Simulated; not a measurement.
# Al3Ru4C: single-point calculation

System: Al3Ru4C (slab, 8 atoms in the cell).
Method: DFT, RPBE, plane waves, PAW, no spin polarisation.

The structure derives from an entry of the Crystallography Open Database. Figures and captions count atoms from 1; the log counts them from 0 in places.

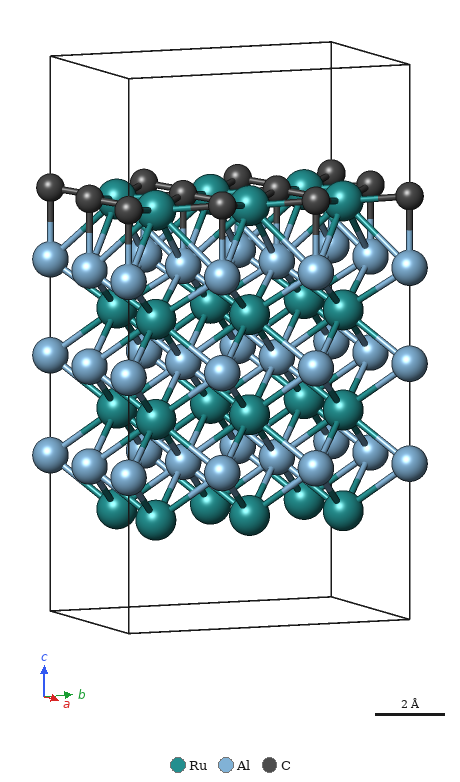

*The structure (ball-and-stick view of the 2 × 3 repeat of the cell, with the vacuum cut short, seen slightly off an axis). An atom can appear more than once, as a periodic image.*

The input:
```yaml
crystal:
  lattice:
    - [2.9764078218, 0.0, 0.0]
    - [0.0, 2.9764078218, 0.0]
    - [0.0, 0.0, 27.9292234653]
  atoms:
    - { symbol: Ru, position: [0.5, 0.5, 0.3043407207] }
    - { symbol: Al, position: [0.0, 0.0, 0.3576255503] }
    - { symbol: Ru, position: [0.5, 0.5, 0.4109103798] }
    - { symbol: Al, position: [0.0, 0.0, 0.4633161499] }
    - { symbol: Ru, position: [0.5, 0.5, 0.5167798802] }
    - { symbol: Al, position: [0.0, 0.0, 0.5648776446] }
    - { symbol: Ru, position: [0.5, 0.5, 0.6320548428] }
    - { symbol: C, position: [0.0, 0.0, 0.6406716024] }
basis:
  ecutwfc: 420
kpoints:
  mp_grid: { grid: [10, 10, 1] }
hamiltonian:
  xc: rpbe
scf:
  occupations: { method: gaussian, width: 0.05 }
output:
  forces: true
  eigenvalues: true
efield:
  axis: 3
  dipole_correction: true
  ramp_width: 0.04
```

Run as:
```bash
dft run input.yaml --threads 2 --pin off --max-ram 5120MiB --backend cpu --events-out ev --progress --plain --runs-dir out
```

The program's output:
```
Engine: dft, x86_64-unknown-linux-gnu
Pseudopotentials: kind: paw
Pseudopotential: Ru, paw, valence charge 16, recommended cutoff 420 eV (normal), Ru.paw
Pseudopotential: Al, paw, valence charge 3, recommended cutoff 420 eV (normal), Al.paw
Pseudopotential: C, paw, valence charge 4, recommended cutoff 420 eV (normal), C.paw
Functional definition: RPBE
  parameter kappa = 0.804
  parameter beta = 0.06672455060314922
  exchange = rpbe_x(kappa = kappa, mu = beta*pi^2/3)
  correlation = pbe_c(beta = beta)
Crystal: 8 atoms, lattice volume = 247.425 Å³
Basis set: ecut = 420 eV, 4697 PW (Γ), exchange–correlation on 40×40×384 points (8 copies of the dense FFT grid, shifted against one another)
Bands: 47, of which v1, the nominal top of the filled ones, is band 39 counted from 1 (38 counted from 0)
Symmetry: 8 space group operations
Space group: P4mm (ITA 99), of the structure as read, at distance tolerance 6.3e-5 Å
k-points: 21 of 100
Non-local potential: Ru, projectors of the file, l = 0: 3, l = 1: 2, l = 2: 2, l = 3: 1
Non-local potential: Al, projectors of the file, l = 0: 2, l = 1: 2, l = 2: 1
Non-local potential: C, projectors of the file, l = 0: 2, l = 1: 2, l = 2: 1
PAW form: soft (Blöchl's): semilocal exchange-correlation on the pseudo side does not see the compensation charge
PAW frozen core: Ru, regenerated for the run's functional, and the local potential with it (the file was generated under x = pbe(κ = 0.804, μ = 0.2195149727645171), c = pbe(β = 0.06672455060314922))
PAW frozen core: Al, regenerated for the run's functional, and the local potential with it (the file was generated under x = pbe(κ = 0.804, μ = 0.2195149727645171), c = pbe(β = 0.06672455060314922))
PAW frozen core: C, regenerated for the run's functional, and the local potential with it (the file was generated under x = pbe(κ = 0.804, μ = 0.2195149727645171), c = pbe(β = 0.06672455060314922))
PAW one-centre angular grid: Ru, 590 points (default); XC on 64 Gauss nodes
PAW one-centre angular grid: Al, 110 points (default); XC on 64 Gauss nodes
PAW one-centre angular grid: C, 110 points (default); XC on 64 Gauss nodes
Initial density: superposition of atomic densities (neutral atoms: chi_scale 0, normalization atom), corrected by the library's trained network
Initial wavefunctions: pseudopotential atomic-orbital guess
Functional: x = rpbe, c = pbe(β = 0.06672455060314922)
SCF iter   1: F=—  HF=-25417.185864 eV  |F-HF|=—  |Δ(HF+E_count)|=         —  Δρ=5.94e-3  dr2=8.16e-1  ethr=1.77e-3  p=-0.045 e·Å  D=-3.32e-2 V/Å  ΔV_dip=0.93 eV  dr2_dipole=3.67e-1  V_vac-E_F(+/−)=5.10/4.18 eV  ⟨swp⟩=10.7  Hψ=4836  notcnv=0  defer=4
efield: sawtooth ramp at fractional position 0.9525 (placed from the atoms, in the widest stretch of the axis that holds none; the zero of the levels goes with the place), width 0.0400; the density the first Hamiltonian is built on has a dipole p = -0.045 e·Å; the dipole correction subtracts the counter field D = -3.32e-2 V/Å, which shifts the + side's vacuum level by +0.93 eV against the − side's; the planar-averaged density in the ramp window peaks in size at 2.2e-5 e/Å³
preconditioner: auto → LDOS  [insulator: Δε(μ)=0.059 eV  Ē_g=5.635 eV  σ=0.050 eV  W_gap=0.50  n_scr=46 (ndim 8)  ℏωp=15.8 eV  f_vac=0.539  D(μ)=7.18/eV (n_scr^D=48)  ε∞_Penn≈8.9  β→1.0]
SCF iter   2: F=—  HF=-25417.179829 eV  |F-HF|=—  |Δ(HF+E_count)|=   6.03e-3  Δρ=3.84e-3  dr2=1.21e-1  ethr=1.06e-3  p=-0.021 e·Å  D=-1.56e-2 V/Å  ΔV_dip=0.44 eV  dr2_dipole=5.09e-2  V_vac-E_F(+/−)=4.60/4.16 eV  ⟨swp⟩=2.0  Hψ=1274  notcnv=0  defer=43
SCF iter   3: F=—  HF=-25417.172983 eV  |F-HF|=—  |Δ(HF+E_count)|=   6.85e-3  Δρ=9.94e-4  dr2=3.87e-3  ethr=1.58e-4  p=-0.033 e·Å  D=-2.41e-2 V/Å  ΔV_dip=0.67 eV  dr2_dipole=9.45e-5  V_vac-E_F(+/−)=4.81/4.13 eV  ⟨swp⟩=2.0  Hψ=1522  notcnv=0  defer=53
SCF iter   4: F=—  HF=-25417.172932 eV  |F-HF|=—  |Δ(HF+E_count)|=   5.13e-5  Δρ=3.06e-4  dr2=5.59e-4  ethr=5.03e-6  p=-0.030 e·Å  D=-2.22e-2 V/Å  ΔV_dip=0.62 eV  dr2_dipole=2.82e-6  V_vac-E_F(+/−)=4.77/4.15 eV  ⟨swp⟩=2.2  Hψ=1464  notcnv=0  defer=53
SCF iter   5: F=—  HF=-25417.172980 eV  |F-HF|=—  |Δ(HF+E_count)|=   4.84e-5  Δρ=9.00e-5  dr2=7.69e-5  ethr=7.26e-7  p=-0.030 e·Å  D=-2.22e-2 V/Å  ΔV_dip=0.62 eV  dr2_dipole=9.50e-6  V_vac-E_F(+/−)=4.77/4.15 eV  ⟨swp⟩=2.0  Hψ=1376  notcnv=0  defer=53
SCF iter   6: F=—  HF=-25417.172874 eV  |F-HF|=—  |Δ(HF+E_count)|=   1.07e-4  Δρ=3.11e-5  dr2=6.51e-6  ethr=9.98e-8  p=-0.030 e·Å  D=-2.20e-2 V/Å  ΔV_dip=0.61 eV  dr2_dipole=1.31e-6  V_vac-E_F(+/−)=4.77/4.16 eV  ⟨swp⟩=2.0  Hψ=1172  notcnv=0  defer=53
SCF iter   7: F=—  HF=-25417.172877 eV  |F-HF|=—  |Δ(HF+E_count)|=   3.03e-6  Δρ=9.53e-6  dr2=6.17e-7  ethr=8.46e-9  p=-0.030 e·Å  D=-2.19e-2 V/Å  ΔV_dip=0.61 eV  dr2_dipole=3.10e-8  V_vac-E_F(+/−)=4.77/4.16 eV  ⟨swp⟩=2.1  Hψ=1346  notcnv=0  defer=53
SCF iter   8: F=-25417.172877 eV  HF=-25417.172877 eV  |F-HF|=5.59e-9  |Δ(HF+E_count)|=   2.79e-7  Δρ=2.67e-6  dr2=3.48e-8  ethr=1.30e-10  p=-0.030 e·Å  D=-2.19e-2 V/Å  ΔV_dip=0.61 eV  dr2_dipole=3.39e-9  V_vac-E_F(+/−)=4.77/4.16 eV  ⟨swp⟩=16.5  Hψ=5167  notcnv=0
SCF 1 converged in 8 iterations: F = -25417.172877 eV  dr2 = 3.48e-8
  greatest PAW one-centre occupation: 0.998 electrons in one spin orbital (limit 2), on the Ru atom at site 0 (counted from 0), in its partial waves of l = 0
```

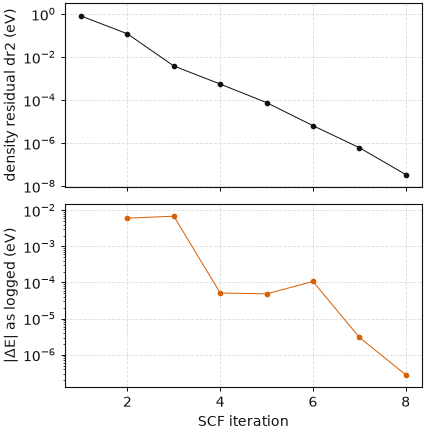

*Convergence of the self-consistent field: density residual dr2 and size of the energy change against the SCF iteration.*

The residual falls at every step.

```
SCF converged after 8 iterations
Free energy (F): -25417.172877 eV
Harris-Foulkes:  -25417.172877 eV  (|F-HF|=5.59e-9)
Internal energy: -25417.163849 eV  (E = F + TS)
E sigma→0 (E₀):  -25417.168363 eV
Entropy (-TS):   -0.009028 eV (-1.129 meV/atom)
Fermi energy:    4.313153 eV
Dipole field:    D = -0.021864 V/Å  (p = -0.029895 e·Å, saw-weighted, corrected)
Work function:   Φ+ = 4.7677 eV   Φ− = 4.1571 eV
Levels:          The Fermi level and band energies are counted from a zero that moves with the ramp; work functions are not
--- Per-component energies (eV) ---
  E_band       = -1413.196648
  E_kinetic    = 2226.958738
  E_local      = -101265.968517  (includes V_loc(G=0)·N_el)
  E_nonlocal   = 1431.670790
  E_hartree    = 49102.250358
  E_xc         = -932.587925
  E_vxc        = -1105.022613  (∫ρ·V_xc dr)
  E_paw        = -15385.825850  (= ΣΔE_a)
  E_vpaw       = -905.426140  (= ΣTr[D̂ρ^β])
  E_aug_tail   = -0.000689  (compensation charges beyond the density's cutoff)
  E_efield     = 0.000327  (sawtooth field / dipole correction)
  E_vefield    = 0.099908  (∫n·V_field dr)
  E_ewald      = 39406.806307
  E_core_change = -0.467387  (= ΣΔE_core)
  E_smearing   = -0.009028  (= −TS)
  E_closure    = 0.000000  (closes the sum)
  Σ components = -25417.172877   (vs F -25417.172877, Δ=0.00e0)
--- Forces (eV/Å), atoms counted from 1 ---
  atom   1  Ru     0.00000000    -0.00000000     0.22179583
  atom   2  Al    -0.00000000     0.00000000    -0.36937161
  atom   3  Ru    -0.00000000     0.00000000    -0.39808757
  atom   4  Al     0.00000000    -0.00000000     0.00132292
  atom   5  Ru     0.00000000     0.00000000     0.03129025
  atom   6  Al     0.00000000    -0.00000000     0.05299550
  atom   7  Ru     0.00000000     0.00000000     0.21051942
  atom   8  C      0.00000000     0.00000000     0.24956260
  max |Σ_I F_I| component: 2.73e-5 eV/Å
--- Band table (eV; the first three rows and the last of 21) ---
  k-point 0: bands = ["-68.9231", "-67.6244", "-67.6150", "-67.4988", "-39.0604", "-39.0604", "-38.5054", "-37.7998", "-37.6851", "-37.5738", "-37.5738", "-37.5522", "-37.5521", "-37.5521", "-37.4120", "-37.4120", "-8.9835", "-5.2224", "-4.0614", "-2.3200", "-0.9295", "-0.2896", "0.3594", "0.6123", "1.0013", "1.0140", "1.1286", "1.6464", "2.5841", "2.5841", "2.7371", "2.8700", "2.8700", "3.4912", "3.4912", "4.1223", "4.1223", "4.2299", "4.3359", "4.3626", "4.3626", "4.5146", "4.6003", "4.9614", "7.1290", "8.1506", "8.4501"]
  k-point 1: bands = ["-68.9215", "-67.6228", "-67.6134", "-67.4973", "-39.0827", "-39.0578", "-38.5033", "-37.7973", "-37.6830", "-37.5953", "-37.5730", "-37.5720", "-37.5503", "-37.5502", "-37.4316", "-37.4104", "-8.8189", "-5.0347", "-3.8977", "-2.2516", "-0.8126", "-0.3520", "0.4170", "0.6770", "0.8897", "1.0849", "1.2044", "1.5629", "1.7415", "2.5687", "2.6584", "2.9102", "2.9994", "3.2271", "3.6140", "3.6325", "3.9941", "4.0946", "4.3014", "4.3570", "4.5654", "4.8072", "5.0454", "5.3361", "7.2615", "8.3317", "8.6152"]
  k-point 2: bands = ["-68.9172", "-67.6186", "-67.6093", "-67.4934", "-39.1405", "-39.0508", "-38.4978", "-37.7907", "-37.6775", "-37.6513", "-37.6275", "-37.5672", "-37.5455", "-37.5455", "-37.4827", "-37.4061", "-8.3486", "-4.4921", "-3.4404", "-2.1131", "-0.7326", "-0.5199", "0.3126", "0.4754", "0.7067", "0.8756", "1.1663", "1.4088", "2.0343", "2.3920", "2.7246", "2.7589", "3.0890", "3.2483", "3.4029", "3.5130", "3.5658", "3.6594", "3.8661", "4.3601", "4.4813", "4.9623", "5.5242", "7.2227", "7.4942", "8.3325", "8.7846"]
  k-point 20: bands = ["-68.8885", "-67.5912", "-67.5821", "-67.4674", "-39.2563", "-39.2563", "-38.4626", "-37.7684", "-37.7684", "-37.7502", "-37.7427", "-37.7427", "-37.6421", "-37.5921", "-37.5921", "-37.5139", "-7.8111", "-1.8584", "-1.1644", "-0.3869", "-0.3869", "0.2888", "0.2888", "0.4199", "0.6978", "0.6978", "1.3294", "1.3294", "1.4436", "2.2602", "2.4434", "2.7322", "2.7322", "3.6965", "4.3652", "4.3652", "4.4071", "5.1865", "5.7593", "5.8282", "6.0526", "6.4147", "6.4147", "7.0328", "7.8783", "8.3531", "8.6127"]
```

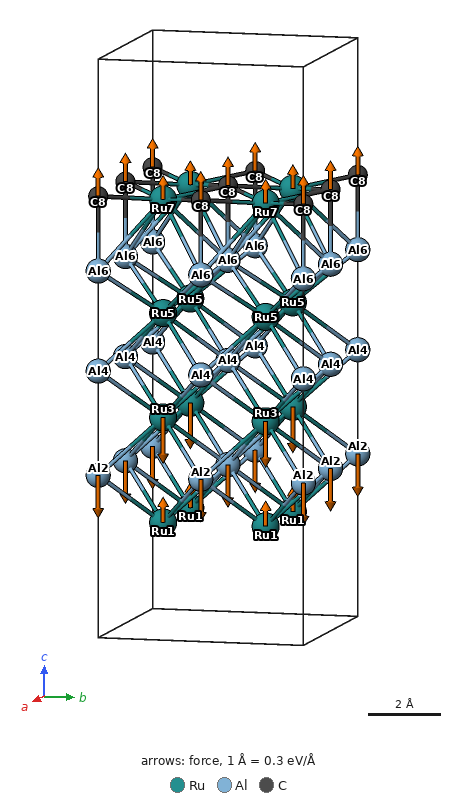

*Forces on the atoms as orange arrows (ball-and-stick view of the 2 × 2 repeat of the cell, with the vacuum cut short, seen slightly off an axis; atoms are numbered from 1 in the order of the input); the smallest are left out.*

The largest act on Ru3 (0.40 eV/Å); Al2 (0.37 eV/Å); C8 (0.25 eV/Å); Ru1 (0.22 eV/Å), among others. The geometry is not a stationary point of this energy.

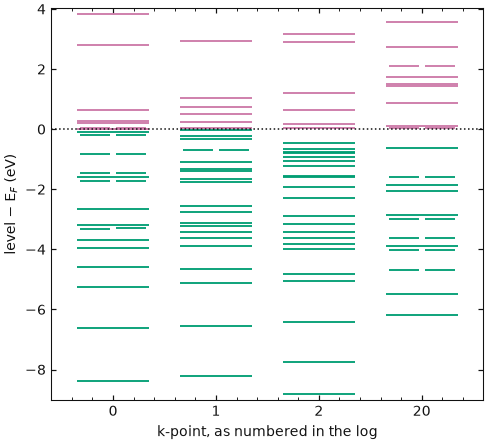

*Kohn–Sham levels near the Fermi level (dotted) at the few k-points that the log prints; levels within 0.02 eV of each other stand side by side.*

The system is metallic on the full mesh.

Results in brief:

```tsv
quantity	value
outcome	converged
electrons treated	77
free energy	−25417.1729 eV
Fermi energy	4.313 eV
gap on the k-point mesh	none (metallic)
largest force (length of the vector)	0.398 eV/Å
hardware	2 threads of Intel Xeon @ 2.90GHz (Ice Lake), 32 GiB of memory available, shared host
wall time	6.8 s (CPU time 13 s)
peak memory	0.56 GiB
```

Remarks:

Settings chosen away from the usual ones: scf.occupations.width set to 0.05 (from 0.1); hamiltonian.xc set to rpbe (from pbesol).
